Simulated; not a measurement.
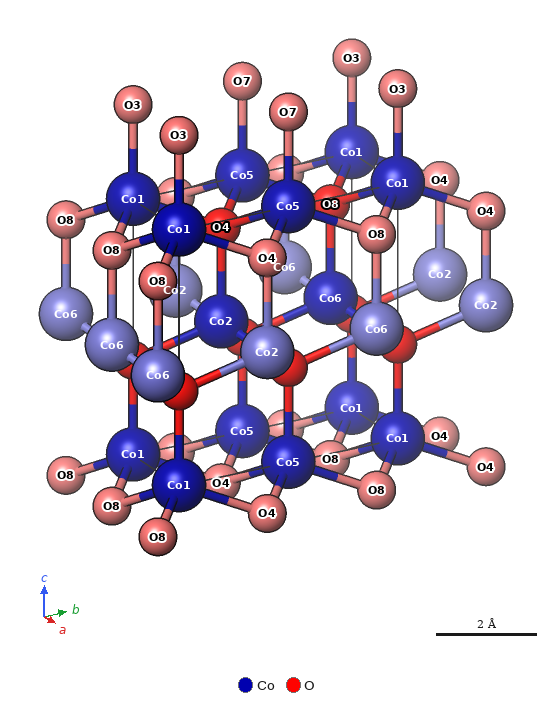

Figure 1. The input geometry (ball-and-stick view of the cell of the calculation, seen slightly off an axis; neighbours outside the cell are drawn fainter; atoms are numbered from 1 in the order of the input). Near neighbours in the crystal (not all of them lie inside the picture): Co has 4 O at 1.92 to 1.97 Å; O has 4 Co at 1.92 to 1.97 Å.

# Single-point calculation, with input and output: CoO (part 1 of 2)

CoO (8 atoms in the cell), computed with DFT PBE+U, scalar-relativistic, plane waves, PAW, Ueff = 3.32 eV on Co d, spin-polarised.

The structure derives from a Materials Project entry. It belongs to a series of runs on one base structure; here: antiferromagnetic, doubled cell, propagation vector (0, 1/2, 0). Figures and captions count atoms from 1; the log counts them from 0 in places.

**Input**
```yaml
crystal:
  lattice:
    - [3.1976457435, 0.0, 0.0]
    - [-3.1976457436, 5.5384848923, 0.0]
    - [0.0, 0.0, 5.22870971]
  atoms:
    - { symbol: Co, position: [1.0, 0.0, 0.00347414], spin: 3.0 }
    - { symbol: Co, position: [0.3333333333, 0.3333333333, 0.50336241], spin: 3.0 }
    - { symbol: O, position: [1.0, 0.0, 0.37160885] }
    - { symbol: O, position: [0.3333333333, 0.3333333333, 0.8715556] }
    - { symbol: Co, position: [1.0, 0.5, 0.00347414], spin: -3.0 }
    - { symbol: Co, position: [0.3333333333, 0.8333333333, 0.50336241], spin: -3.0 }
    - { symbol: O, position: [1.0, 0.5, 0.37160885] }
    - { symbol: O, position: [0.3333333333, 0.8333333333, 0.8715556] }
basis:
  ecutwfc: 420
kpoints:
  mp_grid: { grid: [12, 6, 8] }
hamiltonian:
  xc: pbe
  hubbard: { sites: [{ species: Co, l: d, u_eff: 3.32 }] }
scf:
  occupations: { method: gaussian, width: 0.02 }
output:
  forces: true
  stress: true
  eigenvalues: true
  populations: true
magnetization:
  spin_polarized: true
```

Run as:
```bash
dft run input.yaml --threads 1 --pin off --max-ram 2560MiB --backend cpu --events-out ev --progress --plain --runs-dir out
```

**What the program printed**
```
Co: projections on atomic orbitals take those of the free atom [Ne] 3s2 3p6 3d7 4s2, of charge +0.00 (hamiltonian.pseudopotentials.projection_atoms); the dataset's partial waves leave at most 1.4e-6 of an orbital's norm unspanned inside its sphere
O: projections on atomic orbitals take those of the free atom [He] 2s2 2p4, of charge +0.00 (hamiltonian.pseudopotentials.projection_atoms); the dataset's partial waves leave at most 1.9e-8 of an orbital's norm unspanned inside its sphere
Engine: dft, x86_64-unknown-linux-gnu
Pseudopotentials: kind: paw
Pseudopotential: Co, paw, valence charge 17, recommended cutoff 420 eV (normal), Co.paw
Pseudopotential: O, paw, valence charge 6, recommended cutoff 420 eV (normal), O.paw
Functional definition: PBE
  parameter kappa = 0.804
  parameter beta = 0.06672455060314922
  exchange = pbe_x(kappa = kappa, mu = beta*pi^2/3)
  correlation = pbe_c(beta = beta)
Crystal: 8 atoms, lattice volume = 92.601 Å³
Basis set: ecut = 420 eV, 1833 PW (Γ), exchange–correlation on 48×90×72 points (8 copies of the dense FFT grid, shifted against one another)
Bands: 63, of which v1, the nominal top of the filled ones, is band 46 counted from 1 (45 counted from 0)
Symmetry: 2 space group operations
Space group: Pm (ITA 6), of the structure as read, at distance tolerance 4.5e-5 Å
Magnetic group: BNS 6.23 (UNI 30), of the structure as read, at distance tolerance 4.5e-5 Å
k-points: 176 of 576 (time reversal used)
Non-local potential: Co, projectors of the file, l = 0: 3, l = 1: 2, l = 2: 3, l = 3: 1
Non-local potential: O, projectors of the file, l = 0: 2, l = 1: 2, l = 2: 1
PAW form: soft (Blöchl's): semilocal exchange-correlation on the pseudo side does not see the compensation charge
PAW one-centre angular grid: Co, 590 points (default); XC on 64 Gauss nodes
PAW one-centre angular grid: O, 110 points (default); XC on 64 Gauss nodes
Initial density: superposition of atomic densities (chi_scale 0.1, normalization cell, long waves kept (reshape's long-wave potential 0.00 eV rms))
Starting moments: Σ|m| = 12 μB on 4 of 8 sites
Starting magnetic order: antiferromagnet; a translation exchanges its spin sublattices: spin-degenerate at every k-point
Initial wavefunctions: pseudopotential atomic-orbital guess
Functional: x = pbe(κ = 0.804, μ = 0.2195149727645171), c = pbe(β = 0.06672455060314922)
the translation (0, 0.5, 0) carries every atom to within crystal.symmetry.tolerance of an atom of its element with the starting moment reversed, but both spin channels are solved: the dense FFT box has an odd point count along it
SCF iter   1: F=—  HF=-22768.162908 eV  |F-HF|=—  |Δ(HF+E_count)|=         —  Δρ=1.89e-1 (↑1.89e-1 ↓1.89e-1)  dr2=7.54e1  dr2_m=8.44e0  M=0.000 μB ∫|m|=6.997 μB  β_m=0.30  ethr=3.10e-3  ⟨swp⟩=5.1  Hψ=76358  notcnv=0  defer=35
preconditioner: auto → Kerker (q_TF=auto, 2.725 Å⁻¹)  [metal: Δε(μ)=0.002 eV  Ē_g=12.317 eV  σ=0.020 eV  W_gap=0.07  n_scr=38 (ndim 8)  ℏωp=29.9 eV  f_vac=0.000  D(μ)=7.31/eV (n_scr^D=78)]
spin=Collinear: Kerker preconditioning applied to the charge; magnetization (m = ρ↑ − ρ↓) channel mixes plain (no charge-response kernel on spin).
SCF iter   2: F=—  HF=-22761.242439 eV  |F-HF|=—  |Δ(HF+E_count)|=    6.92e0  Δρ=5.06e-2 (↑5.06e-2 ↓5.06e-2)  dr2=3.14e0  dr2_m=6.46e-1  M=0.000 μB ∫|m|=10.110 μB  β_m=1.00  ethr=3.10e-3  ⟨swp⟩=3.0  Hψ=46556  notcnv=0  defer=3620
SCF iter   3: F=—  HF=-22762.937805 eV  |F-HF|=—  |Δ(HF+E_count)|=    1.70e0  Δρ=3.39e-2 (↑3.39e-2 ↓3.39e-2)  dr2=1.95e0  dr2_m=5.02e-2  M=0.000 μB ∫|m|=10.332 μB  β_m=1.00  ethr=3.10e-3  ⟨swp⟩=3.0  Hψ=37628  notcnv=0  defer=3628
SCF iter   4: F=—  HF=-22764.722256 eV  |F-HF|=—  |Δ(HF+E_count)|=    1.78e0  Δρ=2.67e-2 (↑2.67e-2 ↓2.67e-2)  dr2=1.32e0  dr2_m=4.51e-3  M=0.000 μB ∫|m|=10.261 μB  β_m=0.30  ethr=2.12e-3  ⟨swp⟩=3.0  Hψ=34814  notcnv=0  defer=3628
SCF iter   5: F=—  HF=-22765.147024 eV  |F-HF|=—  |Δ(HF+E_count)|=   4.25e-1  Δρ=1.02e-2 (↑1.02e-2 ↓1.02e-2)  dr2=1.45e-1  dr2_m=3.43e-2  M=0.000 μB ∫|m|=10.552 μB  β_m=1.00  ethr=1.43e-3  ⟨swp⟩=2.4  Hψ=35216  notcnv=0  defer=3586
SCF iter   6: F=—  HF=-22765.716119 eV  |F-HF|=—  |Δ(HF+E_count)|=   5.69e-1  Δρ=6.73e-3 (↑6.73e-3 ↓6.73e-3)  dr2=1.27e-1  dr2_m=6.13e-3  M=0.000 μB ∫|m|=10.671 μB  β_m=1.00  ethr=1.57e-4  ⟨swp⟩=2.3  Hψ=35917  notcnv=0  defer=3584
SCF iter   7: F=—  HF=-22765.996952 eV  |F-HF|=—  |Δ(HF+E_count)|=   2.81e-1  Δρ=2.49e-3 (↑2.49e-3 ↓2.49e-3)  dr2=1.56e-2  dr2_m=3.23e-4  M=0.000 μB ∫|m|=10.686 μB  β_m=0.30  ethr=1.38e-4  ⟨swp⟩=2.1  Hψ=29934  notcnv=0  defer=3584
Mixer restart at iter 7: flushing history
spin-set hold released at iteration 7 (site moments contracting): the magnetisation degrees of freedom join the quasi-Newton model from the next iteration; the mixer history was flushed
SCF iter   8: F=—  HF=-22766.167931 eV  |F-HF|=—  |Δ(HF+E_count)|=   1.71e-1  Δρ=2.21e-3 (↑2.21e-3 ↓2.21e-3)  dr2=9.86e-3  dr2_m=1.16e-3  M=0.000 μB ∫|m|=10.714 μB  β_m=0.65  ethr=1.70e-5  ⟨swp⟩=3.0  Hψ=42098  notcnv=0  defer=3564
SCF iter   9: F=—  HF=-22766.361552 eV  |F-HF|=—  |Δ(HF+E_count)|=   1.94e-1  Δρ=1.46e-3 (↑1.46e-3 ↓1.46e-3)  dr2=1.90e-3  dr2_m=1.23e-3  M=0.000 μB ∫|m|=10.794 μB  β_m=0.82  ethr=1.07e-5  ⟨swp⟩=2.8  Hψ=38202  notcnv=0  defer=3564
SCF iter  10: F=—  HF=-22766.363313 eV  |F-HF|=—  |Δ(HF+E_count)|=   1.76e-3  Δρ=1.00e-3 (↑1.00e-3 ↓1.00e-3)  dr2=1.65e-3  dr2_m=7.70e-5  M=0.000 μB ∫|m|=10.791 μB  β_m=0.74  ethr=2.07e-6  ⟨swp⟩=2.0  Hψ=36692  notcnv=0  defer=3550
SCF iter  11: F=—  HF=-22766.363233 eV  |F-HF|=—  |Δ(HF+E_count)|=   8.03e-5  Δρ=4.02e-4 (↑4.02e-4 ↓4.02e-4)  dr2=2.22e-4  dr2_m=4.78e-5  M=0.000 μB ∫|m|=10.796 μB  β_m=0.87  ethr=1.79e-6  ⟨swp⟩=2.0  Hψ=30212  notcnv=0  defer=3550
SCF iter  12: F=—  HF=-22766.363504 eV  |F-HF|=—  |Δ(HF+E_count)|=   2.71e-4  Δρ=2.36e-4 (↑2.36e-4 ↓2.36e-4)  dr2=7.48e-5  dr2_m=1.46e-5  M=0.000 μB ∫|m|=10.795 μB  β_m=0.93  ethr=2.42e-7  ⟨swp⟩=2.0  Hψ=34618  notcnv=0  defer=3550
SCF iter  13: F=—  HF=-22766.363587 eV  |F-HF|=—  |Δ(HF+E_count)|=   8.28e-5  Δρ=1.24e-4 (↑1.24e-4 ↓1.23e-4)  dr2=2.58e-5  dr2_m=1.87e-6  M=0.000 μB ∫|m|=10.796 μB  β_m=0.82  ethr=8.13e-8  ⟨swp⟩=2.0  Hψ=34962  notcnv=0  defer=3550
SCF iter  14: F=—  HF=-22766.363583 eV  |F-HF|=—  |Δ(HF+E_count)|=   3.23e-6  Δρ=3.52e-5 (↑3.52e-5 ↓3.51e-5)  dr2=2.11e-6  dr2_m=1.85e-7  M=0.000 μB ∫|m|=10.796 μB  β_m=0.91  ethr=2.80e-8  ⟨swp⟩=2.0  Hψ=29263  notcnv=0  defer=3550
SCF iter  15: F=—  HF=-22766.363585 eV  |F-HF|=—  |Δ(HF+E_count)|=   1.49e-6  Δρ=8.44e-6 (↑8.44e-6 ↓8.40e-6)  dr2=1.99e-7  dr2_m=1.22e-8  M=0.000 μB ∫|m|=10.796 μB  β_m=0.96  ethr=2.29e-9  ⟨swp⟩=2.0  Hψ=34743  notcnv=0  defer=3550
SCF iter  16: F=—  HF=-22766.363585 eV  |F-HF|=—  |Δ(HF+E_count)|=   3.61e-7  Δρ=7.67e-6 (↑7.38e-6 ↓7.67e-6)  dr2=1.02e-7  dr2_m=7.52e-9  M=0.000 μB ∫|m|=10.796 μB  β_m=0.98  ethr=1.09e-10  ⟨swp⟩=9.9  Hψ=97739  notcnv=0
SCF iter  17: F=—  HF=-22766.363585 eV  |F-HF|=—  |Δ(HF+E_count)|=   1.81e-7  Δρ=9.17e-6 (↑9.14e-6 ↓9.17e-6)  dr2=1.55e-7  dr2_m=5.48e-9  M=0.000 μB ∫|m|=10.796 μB  β_m=0.84  ethr=1.09e-10  ⟨swp⟩=5.0  Hψ=76136  notcnv=0
SCF iter  18: F=-22766.363585 eV  HF=-22766.363585 eV  |F-HF|=1.54e-8  |Δ(HF+E_count)|=   4.17e-8  Δρ=3.85e-6 (↑3.85e-6 ↓3.70e-6)  dr2=1.89e-8  dr2_m=2.95e-9  M=0.000 μB ∫|m|=10.796 μB  ethr=1.09e-10  ⟨swp⟩=2.0  Hψ=71716  notcnv=0
SCF 1 converged in 18 iterations: F = -22766.363585 eV  dr2 = 1.89e-8
  greatest PAW one-centre occupation: 1.003 electrons in one spin orbital (limit 2), on the Co atom at site 5 (counted from 0), in its partial waves of l = 1
Symmetry: 1 space group operations
k-points: 292 of 576 (time reversal used)
Initial density: read from a saved state, or passed on in memory by an earlier SCF of this step, an earlier step, the calling program or the single point that the run made first
Starting moments: Σ|m| = 12 μB on 4 of 8 sites; this step starts from the density that it was given
Initial wavefunctions: those read from a saved state, or passed on in memory by an earlier step or the calling program
the translation (0, 0.5, 0) carries every atom to within crystal.symmetry.tolerance of an atom of its element with the starting moment reversed, but both spin channels are solved: the run starts from a saved state that isn't shown to keep it, or this solve from the single point that its walk made first
iter 1 solved again at ethr=2.06e-11 eV; its pass at ethr=1.09e-6 eV (dr2=1.90e-8 eV) is discarded
```

Timing: the PBE+U single point behind this (8 atoms in its input) needed 9.3 min on one thread of Intel Xeon at 2.7 GHz, with a peak memory of 2.3 GiB. The host was shared, so the time is rough. The program was a development build.
